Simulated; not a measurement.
# Ta2N: symmetry broken, then relaxed and further scans, part 3 of 3

This session takes Ta2N and sets out to break the symmetry and see whether a relaxation comes back.

DFT PBEsol, scalar-relativistic, plane waves, PAW. The steps go on from the part before.

### 9 The disturbance

All atoms moved at random, sigma 0.02 Å a component, cell strained at random, sigma 0.01. Displacements in the unstrained cell, with the mean shift removed:

```csv
atom,ux (Å),uy (Å),uz (Å)
Ta1,0.000,0.016,-0.021
Ta2,0.025,-0.031,0.016
N3,-0.025,0.015,0.005
```

Strain (xx, yy, zz, yz, xz, xy; engineering shear): (-0.0031, 0.0084, 0.0057, 0.0043, -0.0109, 0.0066).

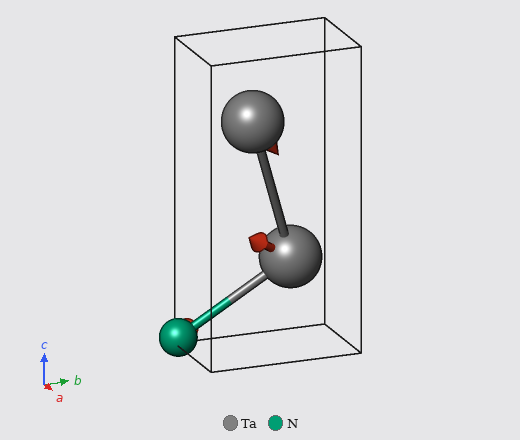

The displacements as arrows, enlarged. Each atom of the cell is drawn once.

### 10 The disturbed cell, one point

Input file input.yaml:

```yaml
crystal:
  lattice:
    - [3.0691139118, 0.0101035122, -0.0168316367]
    - [-1.5258070577, 2.683570643, 0.0141063911]
    - [-0.026370073, 0.0102946203, 4.8507227364]
  atoms:
    - { symbol: Ta, position: [0.6697653181, 0.3394559208, 0.7418237522] }
    - { symbol: Ta, position: [0.3356985075, 0.655035319, 0.2571464824] }
    - { symbol: "N", position: [-0.0054638256, 0.0055087602, 0.0010297654] }
basis:
  ecutwfc: 420
kpoints:
  mp_grid: { grid: [12, 12, 8] }
hamiltonian:
  xc: pbesol
scf:
  occupations: { method: gaussian, width: 0.15 }
output:
  forces: true
  stress: true
  eigenvalues: true
```

Launch:

```bash
> dft run input.yaml --threads 1 --pin off --max-ram 2560MiB --backend cpu --events-out ev --progress --plain --runs-dir out
```

Output:

```text
Warning: RAYON_NUM_THREADS=1 ignored (pool sized by the plan → 1); use --threads N
Engine: dft, x86_64-unknown-linux-gnu
Pseudopotentials: kind: paw
Pseudopotential: Ta, paw, valence charge 13, recommended cutoff 420 eV (normal), Ta.paw
Pseudopotential: N, paw, valence charge 5, recommended cutoff 420 eV (normal), N.paw
Functional definition: PBEsol
  exchange = pbesol_x
  correlation = pbesol_c
Crystal: 3 atoms, lattice volume = 40.025 Å³
Basis set: ecut = 420 eV, 769 PW (Γ), exchange–correlation on 48×48×72 points (8 copies of the dense FFT grid, shifted against one another)
Bands: 20, of which v1, the nominal top of the filled ones, is band 16 counted from 1 (15 counted from 0)
Symmetry: 1 space group operations
Space group: P1 (ITA 1), of the structure as read, at distance tolerance 3.4e-5 Å
k-points: 580 of 1152 (time reversal used)
Non-local potential: Ta, projectors of the file, l = 0: 3, l = 1: 2, l = 2: 2, l = 3: 1
Non-local potential: N, projectors of the file, l = 0: 2, l = 1: 2, l = 2: 1
PAW form: soft (Blöchl's): semilocal exchange-correlation on the pseudo side does not see the compensation charge
PAW frozen core: Ta, regenerated for the run's functional, and the local potential with it (the file was generated under x = pbe(κ = 0.804, μ = 0.2195149727645171), c = pbe(β = 0.06672455060314922))
PAW frozen core: N, regenerated for the run's functional, and the local potential with it (the file was generated under x = pbe(κ = 0.804, μ = 0.2195149727645171), c = pbe(β = 0.06672455060314922))
PAW one-centre angular grid: Ta, 590 points (default); XC on 64 Gauss nodes
PAW one-centre angular grid: N, 110 points (default); XC on 64 Gauss nodes
Initial density: superposition of atomic densities (neutral atoms: chi_scale 0, normalization atom), corrected by the library's trained network
Initial wavefunctions: pseudopotential atomic-orbital guess
Functional: x = pbesol(κ = 0.804, μ = 0.12345679012345678), c = pbesol(β = 0.046)
SCF iter   1: F=—  HF=-19994.265154 eV  |F-HF|=—  |Δ(HF+E_count)|=         —  Δρ=1.05e-2  dr2=3.71e-2  ethr=1.77e-3  ⟨swp⟩=5.0  Hψ=50621  notcnv=0
preconditioner: auto → Kerker (q_TF=auto, 2.615 Å⁻¹)  [metal: Δε(μ)=0.004 eV  Ē_g=8.376 eV  σ=0.150 eV  W_gap=0.02  n_scr=10 (ndim 8)  ℏωp=22.7 eV  f_vac=0.000  D(μ)=1.30/eV (n_scr^D=8)]
SCF iter   2: F=—  HF=-19994.256966 eV  |F-HF|=—  |Δ(HF+E_count)|=   8.19e-3  Δρ=3.51e-3  dr2=5.48e-3  ethr=1.20e-4  ⟨swp⟩=1.8  Hψ=17004  notcnv=0
SCF iter   3: F=—  HF=-19994.256318 eV  |F-HF|=—  |Δ(HF+E_count)|=   6.48e-4  Δρ=2.09e-3  dr2=2.34e-3  ethr=1.77e-5  ⟨swp⟩=1.0  Hψ=11464  notcnv=0
SCF iter   4: F=—  HF=-19994.255776 eV  |F-HF|=—  |Δ(HF+E_count)|=   5.41e-4  Δρ=2.46e-4  dr2=3.25e-5  ethr=7.55e-6  ⟨swp⟩=2.0  Hψ=13769  notcnv=0
SCF iter   5: F=—  HF=-19994.255776 eV  |F-HF|=—  |Δ(HF+E_count)|=   6.30e-7  Δρ=6.80e-5  dr2=1.73e-6  ethr=1.05e-7  ⟨swp⟩=2.0  Hψ=15860  notcnv=0
SCF iter   6: F=-19994.255775 eV  HF=-19994.255775 eV  |F-HF|=4.97e-8  |Δ(HF+E_count)|=   4.06e-7  Δρ=1.21e-5  dr2=8.22e-8  ethr=3.23e-10  ⟨swp⟩=4.7  Hψ=56714  notcnv=0
SCF 1 converged in 6 iterations: F = -19994.255775 eV  dr2 = 8.22e-8
SCF converged after 6 iterations
Free energy (F): -19994.255775 eV
Harris-Foulkes:  -19994.255775 eV  (|F-HF|=4.97e-8)
Internal energy: -19994.240985 eV  (E = F + TS)
E sigma→0 (E₀):  -19994.248380 eV
Entropy (-TS):   -0.014790 eV (-4.930 meV/atom)
Fermi energy:    19.841907 eV
--- Per-component energies (eV) ---
  E_band       = -170.677441
  E_kinetic    = 864.907254
  E_local      = -1217.543681  (includes V_loc(G=0)·N_el)
  E_nonlocal   = 79.274246
  E_hartree    = 419.010712
  E_xc         = -494.830951
  E_vxc        = -485.384513  (∫ρ·V_xc dr)
  E_paw        = -16667.735863  (= ΣΔE_a)
  E_vpaw       = -249.951475  (= ΣTr[D̂ρ^β])
  E_aug_tail   = 0.000381  (compensation charges beyond the density's cutoff)
  E_ewald      = -2977.778474
  E_core_change = 0.455392  (= ΣΔE_core)
  E_smearing   = -0.014790  (= −TS)
  E_closure    = -0.000000  (closes the sum)
  Σ components = -19994.255775   (vs F -19994.255775, Δ=0.00e0)
--- Forces (eV/Å), atoms counted from 1 ---
  atom   1  Ta    -0.20722998     0.03316982     0.59288018
  atom   2  Ta    -0.25474190     0.26009505    -0.49204020
  atom   3  N      0.46197359    -0.29326331    -0.10100680
  max |Σ_I F_I| component: 1.67e-4 eV/Å
--- Stress (GPa, compression-positive) ---
       -2.368283      -1.551256       1.723516
       -1.551256      -5.781382      -0.455104
        1.723515      -0.455104      -3.152404
  P = ⅓ Tr σ = -3.7674 GPa (-37.674 kbar)
--- Band table (eV; the first three rows and the last of 580) ---
  k-point 0: bands = ["-48.6309", "-48.5453", "-15.7288", "-14.9391", "-14.9365", "-14.8250", "-14.7840", "-14.6915", "2.4679", "11.3928", "13.8140", "13.9420", "14.9031", "19.0823", "19.4809", "19.6884", "20.0801", "20.2050", "20.2794", "20.8221"]
  k-point 1: bands = ["-48.6278", "-48.5485", "-15.6924", "-14.9352", "-14.9314", "-14.8291", "-14.7900", "-14.7332", "2.5035", "11.2846", "13.7816", "13.9144", "15.1022", "18.7753", "19.2997", "19.5881", "20.1601", "20.3293", "20.5448", "21.1910"]
  k-point 2: bands = ["-48.6190", "-48.5574", "-15.5873", "-14.9254", "-14.9177", "-14.8557", "-14.8392", "-14.8010", "2.5909", "11.0447", "13.7070", "13.8502", "15.6195", "18.2573", "18.9613", "19.2388", "20.6629", "20.8035", "21.1273", "21.7880"]
  k-point 579: bands = ["-48.5494", "-48.5437", "-15.6860", "-15.6463", "-15.0441", "-15.0278", "-14.9612", "-14.9150", "3.3024", "11.2878", "13.0665", "13.7238", "16.5734", "17.6610", "17.8450", "19.5366", "20.4965", "23.3798", "23.7022", "23.9859"]
```

Run time: 68 s. Hardware: 1 thread of Intel Xeon at 2.50GHz (Skylake/Cascade Lake), shared host.

The SCF converged, but the job hit its time limit in the analysis after it, so its record is incomplete and it isn't used below.

### 11 What came out

What follows sums up all 3 parts. Changes of volume or cell count from the first structure of part 1.

| quantity | value |
| --- | --- |
| cost of the disturbance (symmetry broken, then relaxed, step 3) | 307.1 meV/atom |
| end of the relaxation, from the reference (symmetry broken, then relaxed, step 3) | +22.7 meV/atom |
| final space group (symmetry broken, then relaxed, step 3) | P-1 (tolerance 0.05 Å; reference P-3m1) |
| cost of the disturbance (symmetry broken, then relaxed, step 6) | 343.2 meV/atom |
| end of the relaxation, from the reference (symmetry broken, then relaxed, step 6) | -0.1 meV/atom |
| final space group (symmetry broken, then relaxed, step 6) | P-3m1 (tolerance 0.05 Å; reference P-3m1) |
| volume change (symmetry broken, then relaxed, step 6) | +0.06 % |

**Reading.** Symmetry broken, then relaxed, step 3: it ends 22.7 meV/atom above the reference, since the strained cell was held fixed. Symmetry broken, then relaxed, step 6: the relaxation returns to the undisturbed structure, within 1.5 meV/atom: a sign of a true local minimum against this disturbance. Test of stability by relaxation, step 9: this part did not finish, so it gives no result. The runs treat Ta without spin-orbit coupling. Spin polarisation is off in the runs that give these values; a magnetic solution could lie lower.
